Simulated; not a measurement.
# S vacancy in MgIn₂S₄: how the atoms around it move

An S vacancy in MgIn₂S₄, a crystal with space group Fd3̄m: charge state +2, in a supercell of 55 atoms. The atoms were relaxed with PBEsol.

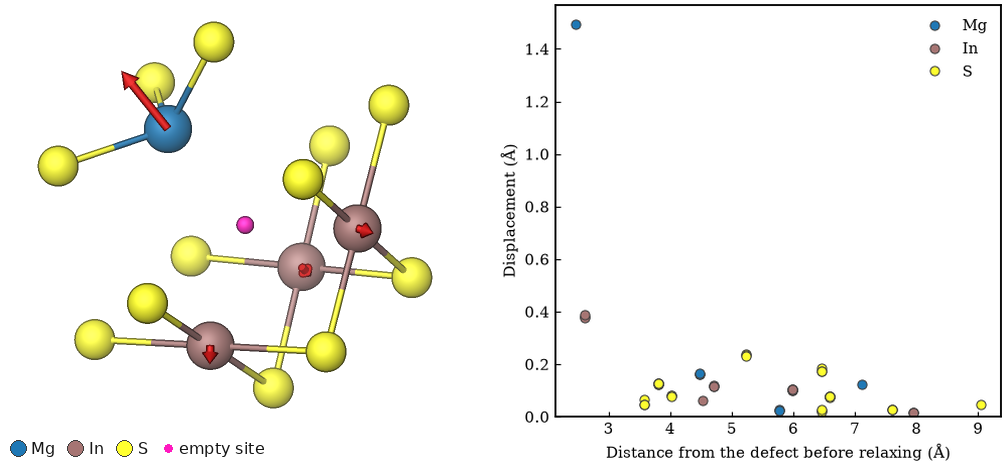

Left: the surroundings of the defect before relaxing, with arrows that show the displacements. Right: how far each atom moves.

The nearest neighbours of the empty site are one Mg and three In. Their distance from it grows from 2.58 to 3.23 Å on average. Twelve S from farther out come as near as that, 3.52–3.97 Å away. The largest displacement is 1.49 Å; beyond 5.4 Å, half the shortest distance between a defect and its periodic image, no atom moves by more than 0.19 Å.

Measured cost: 3.3 min on 4 threads of Arm Neoverse V1, shared host (relaxation of atoms, PBEsol, Mg8In16S31, 55 atoms, charge +2, k-mesh 1×1×1, cutoff 420 eV).
